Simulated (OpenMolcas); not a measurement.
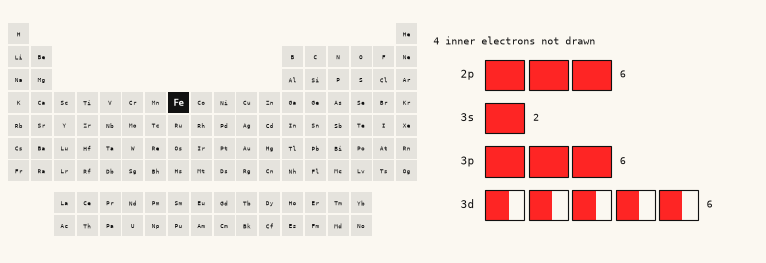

**Figure 1.** Left, the place of iron in the periodic table; right, the outer shells of the leading configuration of the lowest level: a box for each of the 2l + 1 orbitals, shaded by the share of the shell that is filled, with the electron count at the right.

## Fe²⁺: multiconfigurational calculation (part 1 of 2)

Fe²⁺, among 4 point charges of −2 e at 1.75 Å, square (D4h), whose field is part of the energies. Computed at this level: state-averaged CASSCF, active space 6 electrons in the shell 3d, basis ANO-RCC-VDZP, DKH2 scalar Hamiltonian, spin-orbit coupling by RASSI with atomic mean-field integrals (OpenMolcas).

**Input file**
```
&GATEWAY
Coord
1

Fe 0.0 0.0 0.0
Basis=ANO-RCC-VDZP
Group=XYZ
NoMove
AngMom=0.0 0.0 0.0
AMFI
XField
2 Angstrom 0
1.750000 0.000000 0.000000 -2.000000
0.000000 1.750000 0.000000 -2.000000
&SEWARD
&RASSCF
FileOrb=start.orb
Symmetry=1
Spin=5
nActEl=6 0 0
Inactive=3 6
Ras2=5 0
CIRoot=5 5 1
SDav=5
CIMx=300
Iter=120 100
PrWF=0.3
OrbListing=Nothing
MaxOrb=0
SupSym
1
10 4 5 6 7 8 11 12 13 14 15
0
>>> COPY $Project.JobIph JOB001
&RASSCF
FileOrb=start.orb
Symmetry=1
Spin=3
nActEl=6 0 0
Inactive=3 6
Ras2=5 0
CIRoot=45 45 1
SDav=45
CIMx=300
Iter=120 100
PrWF=0.3
OrbListing=Nothing
MaxOrb=0
SupSym
1
10 4 5 6 7 8 11 12 13 14 15
0
>>> COPY $Project.JobIph JOB002
&RASSCF
FileOrb=start.orb
Symmetry=1
Spin=1
nActEl=6 0 0
Inactive=3 6
Ras2=5 0
CIRoot=50 50 1
SDav=50
CIMx=300
Iter=120 100
PrWF=0.3
OrbListing=Nothing
MaxOrb=0
SupSym
1
10 4 5 6 7 8 11 12 13 14 15
0
>>> COPY $Project.JobIph JOB003
&RASSI
NrOfJobIphs=3 5 45 50
1 2 3 4 5
1 2 3 4 5 6 7 8 9 10 11 12 13 14 15 16 17 18 19 20 21 22 23 24 25 26 27
28 29 30 31 32 33 34 35 36 37 38 39 40 41 42 43 44 45
1 2 3 4 5 6 7 8 9 10 11 12 13 14 15 16 17 18 19 20 21 22 23 24 25 26 27
28 29 30 31 32 33 34 35 36 37 38 39 40 41 42 43 44 45 46 47 48 49 50
IphNames
JOB001
JOB002
JOB003
EJob
SpinOrbit
DIPRint=1.0
SOCoupling=1000.0
Subsets=2
Property=9
'ANGMOM' 1 'ANGMOM' 2 'ANGMOM' 3 'MLTPL  1' 1 'MLTPL  1' 2 'MLTPL  1' 3
'AMFI' 1 'AMFI' 2 'AMFI' 3
SOProperty=3
'ANGMOM' 1 'ANGMOM' 2 'ANGMOM' 3
```

The file start.orb holds starting orbitals from an earlier step. A driver script formed the levels outside the program, from RASSI's spin-orbit matrix and the active-space energies, averaged over the components of each term or state.

Command:
```bash
OMP_NUM_THREADS=1 MOLCAS_MEM=1689 MOLCAS_PROJECT=a pymolcas a.inp > a.log  # once for each step of the input, in one work folder
```

**Log (extracts)**
```
--- SEWARD ---
Basis set label: FE.ANO-RCC...5S4P2D1F.

      Electronic valence basis set:
      ------------------
      Associated Effective Charge  26.000000 au
      Associated Actual Charge     26.000000 au
      Nuclear Model: Point charge

      Shell  nPrim  nBasis  Cartesian Spherical Contaminant
         s      21       5        X
         p      15       4        X
         d      10       2                 X
         f       6       1                 X
                  Relativistic Douglas-Kroll-Hess integrals:
                    - DKH order of Hamiltonian: 2
                    - DKH order of Properties : 0
                  Atomic mean-field integrals
--- RASSCF ---
Wave function specifications:
      -----------------------------

      Number of closed shell electrons          18
      Number of electrons in active shells       6
      Max number of holes in RAS1 space          0
      Max nr of electrons in RAS3 space          0
      Number of inactive orbitals                9
      Number of active orbitals                  5
      Number of secondary orbitals              20
      Spin quantum number                      2.0
      State symmetry                             1
Orbital specifications:
      -----------------------

      Symmetry species                           1   2
                                                ag  au
      Frozen orbitals                            0   0
      Inactive orbitals                          3   6
      Active orbitals                            5   0
      RAS1 orbitals                              0   0
      RAS2 orbitals                              5   0
      RAS3 orbitals                              0   0
      Secondary orbitals                         7  13
      Deleted orbitals                           0   0
      Number of basis functions                 15  19
      Number of CSFs                             5
      Number of root(s) required                 5
      Iter CI   SX   CI       RASSCF       Energy    max ROT     max BLB   max BLB  Level Ln srch  Step   QN
          iter iter root      energy       change     param      element    value   shift minimum  type update
 Nr of preliminary CI iterations:   1
      Total energies have been shifted. Add                -1000.00 au
        1   1    6    0  -275.33494222    0.00E+00  -1.39E-01*   8  15 1  2.59E-01*  0.00   0.00    SX    NO
        2   1    7    0  -275.36333094   -2.84E-02*  7.93E-02    6  12 2  1.72E-01*  0.00   0.00    SX    NO
        3   1    6    0  -275.36464946   -1.32E-03* -6.68E-02    4  10 2 -1.45E-01*  0.00   0.00    SX    NO
        4   1    7    0  -275.36890826   -4.26E-03*  6.43E-02    6  12 2  1.36E-01*  0.00   0.00    SX    NO
        5   1    6    0  -275.36913422   -2.26E-04* -2.80E-02    6  12 2 -1.28E-01*  0.00   0.51    LS   YES
        6   1    6    0  -275.38501964   -1.59E-02* -4.46E-03    4  10 2 -1.24E-02*  0.00   1.13    QN   YES
        7   1    5    0  -275.38524925   -2.30E-04*  2.95E-04    6  12 2  1.28E-03*  0.00   0.94    QN   YES
        8   1    4    0  -275.38525043   -1.17E-06* -1.96E-05    6  12 2  6.92E-05   0.00   1.01    QN   YES
        9   1    3    0  -275.38525043   -3.15E-09  -5.70E-06    6  12 2  9.82E-06   0.00   1.21    QN   YES
      Convergence after  9 iterations
       10   1    3    0  -275.38525043   -1.08E-10  -5.70E-06    4  10 2 -3.88E-07   0.00   1.21    QN   YES
      Natural orbitals and occupation numbers for root  1
      sym 1:   1.000000   1.000000   2.000000   1.000000   1.000000
      Natural orbitals and occupation numbers for root  2
      sym 1:   1.000000   2.000000   1.000000   1.000000   1.000000
      Natural orbitals and occupation numbers for root  3
      sym 1:   1.000000   1.000000   1.000000   2.000000   1.000000
::    RASSCF root number  1 Total energy:  -1275.42186092
::    RASSCF root number  2 Total energy:  -1275.41990714
::    RASSCF root number  3 Total energy:  -1275.41990714
::    RASSCF root number  4 Total energy:  -1275.35419422
::    RASSCF root number  5 Total energy:  -1275.31038272
--- RASSCF ---
Wave function specifications:
      -----------------------------

      Number of closed shell electrons          18
      Number of electrons in active shells       6
      Max number of holes in RAS1 space          0
      Max nr of electrons in RAS3 space          0
      Number of inactive orbitals                9
      Number of active orbitals                  5
      Number of secondary orbitals              20
      Spin quantum number                      1.0
      State symmetry                             1
Orbital specifications:
      -----------------------

      Symmetry species                           1   2
                                                ag  au
      Frozen orbitals                            0   0
      Inactive orbitals                          3   6
      Active orbitals                            5   0
      RAS1 orbitals                              0   0
      RAS2 orbitals                              5   0
      RAS3 orbitals                              0   0
      Secondary orbitals                         7  13
      Deleted orbitals                           0   0
      Number of basis functions                 15  19
      Number of CSFs                            45
      Number of root(s) required                45
      Iter CI   SX   CI       RASSCF       Energy    max ROT     max BLB   max BLB  Level Ln srch  Step   QN
          iter iter root      energy       change     param      element    value   shift minimum  type update
 Nr of preliminary CI iterations:   1
      Total energies have been shifted. Add                -1000.00 au
        1   1    4    0  -275.23165579    0.00E+00   1.21E-02    8  15 1 -2.11E-02*  0.00   0.00    SX    NO
        2   1    6    0  -275.23197436   -3.19E-04* -7.84E-03    4  12 2 -2.63E-02*  0.00   0.00    SX    NO
        3   1    6    0  -275.23199734   -2.30E-05*  8.06E-03    4  12 2  2.20E-02*  0.00   0.00    SX    NO
        4   1    6    0  -275.23199674    5.94E-07*  7.96E-03    4  12 2 -2.25E-02*  0.00   0.00    SX    NO
        5   1    6    0  -275.23201113   -1.44E-05* -3.86E-03    4  12 2  2.22E-02*  0.00   0.50    LS   YES
        6   1    5    0  -275.23248520   -4.74E-04*  9.26E-05    6  10 2  5.30E-04*  0.00   1.02    QN   YES
        7   1    3    0  -275.23248545   -2.48E-07* -1.35E-06    6  10 2  5.68E-06   0.00   1.01    QN   YES
        8   1    2    0  -275.23248545   -2.52E-11  -1.09E-07    4   9 2  3.47E-07   0.00   1.03    QN   YES
      Convergence after  8 iterations
        9   1    2    0  -275.23248545    6.82E-13  -1.09E-07    4  16 2  4.67E-08   0.00   1.03    QN   YES
      Natural orbitals and occupation numbers for root  1
      sym 1:   1.048625   0.107696   1.001679   1.921000   1.921000
      Natural orbitals and occupation numbers for root  2
      sym 1:   1.914113   0.119414   1.892939   1.046437   1.027096
      Natural orbitals and occupation numbers for root  3
      sym 1:   1.027096   0.119414   1.046437   1.892939   1.914113
::    RASSCF root number  1 Total energy:  -1275.35963034
::    RASSCF root number  2 Total energy:  -1275.34798253
::    RASSCF root number  3 Total energy:  -1275.34798253
::    RASSCF root number  4 Total energy:  -1275.33437194
::    RASSCF root number  5 Total energy:  -1275.33423468
::    RASSCF root number  6 Total energy:  -1275.32738962
::    RASSCF root number  7 Total energy:  -1275.32738962
::    RASSCF root number  8 Total energy:  -1275.31816254
::    RASSCF root number  9 Total energy:  -1275.31816254
::    RASSCF root number 10 Total energy:  -1275.31149659
::    RASSCF root number 11 Total energy:  -1275.30876379
::    RASSCF root number 12 Total energy:  -1275.30658991
::    RASSCF root number 13 Total energy:  -1275.30658991
::    RASSCF root number 14 Total energy:  -1275.29979117
::    RASSCF root number 15 Total energy:  -1275.29846335
::    RASSCF root number 16 Total energy:  -1275.29683910
::    RASSCF root number 17 Total energy:  -1275.29683910
::    RASSCF root number 18 Total energy:  -1275.28374985
::    RASSCF root number 19 Total energy:  -1275.27534223
::    RASSCF root number 20 Total energy:  -1275.27339314
::    RASSCF root number 21 Total energy:  -1275.27339314
::    RASSCF root number 22 Total energy:  -1275.25471294
::    RASSCF root number 23 Total energy:  -1275.24402713
::    RASSCF root number 24 Total energy:  -1275.24402713
::    RASSCF root number 25 Total energy:  -1275.24204930
::    RASSCF root number 26 Total energy:  -1275.23056567
::    RASSCF root number 27 Total energy:  -1275.23056567
::    RASSCF root number 28 Total energy:  -1275.23005672
::    RASSCF root number 29 Total energy:  -1275.21897054
::    RASSCF root number 30 Total energy:  -1275.20700982
--- RASSCF ---
Wave function specifications:
      -----------------------------

      Number of closed shell electrons          18
      Number of electrons in active shells       6
      Max number of holes in RAS1 space          0
      Max nr of electrons in RAS3 space          0
      Number of inactive orbitals                9
      Number of active orbitals                  5
      Number of secondary orbitals              20
      Spin quantum number                      0.0
      State symmetry                             1
Orbital specifications:
      -----------------------

      Symmetry species                           1   2
                                                ag  au
      Frozen orbitals                            0   0
      Inactive orbitals                          3   6
      Active orbitals                            5   0
      RAS1 orbitals                              0   0
      RAS2 orbitals                              5   0
      RAS3 orbitals                              0   0
      Secondary orbitals                         7  13
      Deleted orbitals                           0   0
      Number of basis functions                 15  19
      Number of CSFs                            50
      Number of root(s) required                50
      Iter CI   SX   CI       RASSCF       Energy    max ROT     max BLB   max BLB  Level Ln srch  Step   QN
          iter iter root      energy       change     param      element    value   shift minimum  type update
 Nr of preliminary CI iterations:   1
      Total energies have been shifted. Add                -1000.00 au
        1   1    4    0  -275.15651558    0.00E+00   5.87E-03    5  15 1 -8.28E-03*  0.00   0.00    SX    NO
        2   1    6    0  -275.15659343   -7.78E-05* -4.90E-03    4  12 2 -1.31E-02*  0.00   0.00    SX    NO
        3   1    6    0  -275.15659649   -3.07E-06*  5.06E-03    4  12 2  1.10E-02*  0.00   0.00    SX    NO
        4   1    6    0  -275.15659569    8.09E-07*  5.03E-03    4  12 2 -1.14E-02*  0.00   0.00    SX    NO
        5   1    6    0  -275.15659672   -1.03E-06*  4.92E-03    4  12 2  1.13E-02*  0.00   0.50    SX   YES
        6   1    6    0  -275.15660717   -1.04E-05* -2.38E-03    4  12 2 -1.08E-02*  0.00   0.51    LS   YES
        7   1    4    0  -275.15672019   -1.13E-04* -2.93E-05    4  12 2 -1.08E-04*  0.00   1.01    QN   YES
        8   1    3    0  -275.15672020   -1.44E-08*  2.17E-07    6  10 2  2.28E-06   0.00   1.00    QN   YES
        9   1    2    0  -275.15672020   -1.14E-12  -6.35E-08    4  12 2  2.96E-07   0.00   2.50    QN   YES
      Convergence after  9 iterations
       10   1    2    0  -275.15672020   -9.09E-13  -6.35E-08    4   9 2  1.19E-08   0.00   2.50    QN   YES
      Natural orbitals and occupation numbers for root  1
      sym 1:   0.655129   0.155003   1.485065   1.852402   1.852402
      Natural orbitals and occupation numbers for root  2
      sym 1:   1.875576   0.174638   1.855561   1.078851   1.015375
      Natural orbitals and occupation numbers for root  3
      sym 1:   1.015375   0.174638   1.078851   1.875576   1.855561
::    RASSCF root number  1 Total energy:  -1275.29431384
::    RASSCF root number  2 Total energy:  -1275.28917056
::    RASSCF root number  3 Total energy:  -1275.28917056
::    RASSCF root number  4 Total energy:  -1275.28771004
::    RASSCF root number  5 Total energy:  -1275.28697684
::    RASSCF root number  6 Total energy:  -1275.27930873
::    RASSCF root number  7 Total energy:  -1275.27427425
::    RASSCF root number  8 Total energy:  -1275.27427425
::    RASSCF root number  9 Total energy:  -1275.27052822
::    RASSCF root number 10 Total energy:  -1275.26376277
::    RASSCF root number 11 Total energy:  -1275.26205092
::    RASSCF root number 12 Total energy:  -1275.26028801
::    RASSCF root number 13 Total energy:  -1275.26028801
::    RASSCF root number 14 Total energy:  -1275.25195356
::    RASSCF root number 15 Total energy:  -1275.25195356
::    RASSCF root number 16 Total energy:  -1275.24605869
::    RASSCF root number 17 Total energy:  -1275.24490386
::    RASSCF root number 18 Total energy:  -1275.24404327
::    RASSCF root number 19 Total energy:  -1275.21921362
::    RASSCF root number 20 Total energy:  -1275.21243618
::    RASSCF root number 21 Total energy:  -1275.21133575
::    RASSCF root number 22 Total energy:  -1275.20964781
::    RASSCF root number 23 Total energy:  -1275.20964781
::    RASSCF root number 24 Total energy:  -1275.20470164
::    RASSCF root number 25 Total energy:  -1275.19850387
::    RASSCF root number 26 Total energy:  -1275.19714701
::    RASSCF root number 27 Total energy:  -1275.19714701
::    RASSCF root number 28 Total energy:  -1275.17742095
::    RASSCF root number 29 Total energy:  -1275.17742095
::    RASSCF root number 30 Total energy:  -1275.15688103
```

(Continued in part 2.) Outcome of the run: converged.

Run time: the OpenMolcas run behind this needed 24 s of wall time on one thread of Arm Neoverse V1. The host was shared, so the time is rough.
